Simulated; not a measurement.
# Neighbours in MoP, shell by shell

MoP in the hexagonal space group P6̄m2, with a = 3.244 Å and c = 3.193 Å. Cell and atoms were relaxed with PBE.

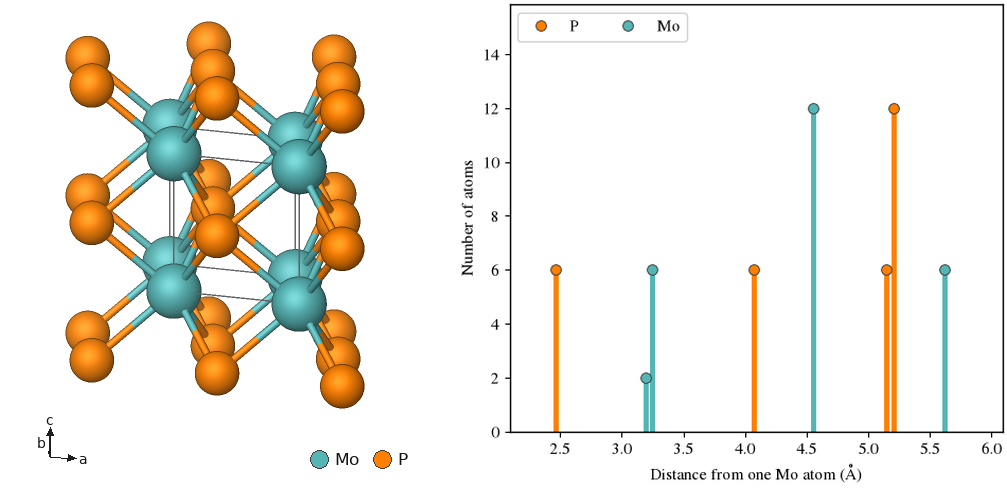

Counting outward from one Mo, the atoms come in shells: 6 P at 2.46 Å, 2 Mo at 3.19 Å, 6 Mo at 3.24 Å and 6 P at 4.07 Å. These are the distances at which a pair distribution function of the crystal peaks. The nearest other Mo atoms lie 3.19 Å away, 1.30 times as far as the first shell.

| distance (Å) | element | atoms |
| --- | --- | --- |
| 2.461 | P | 6 |
| 3.193 | Mo | 2 |
| 3.244 | Mo | 6 |
| 4.072 | P | 6 |
| 4.552 | Mo | 12 |
| 5.143 | P | 6 |
| 5.207 | P | 12 |
| 5.619 | Mo | 6 |

Cost of the run (cell relaxation, PBE, MoP, 2 atoms, k-mesh 18×18×16, cutoff 420 eV): 9.9 s of wall time on 8 threads of Arm Neoverse V2, shared host.
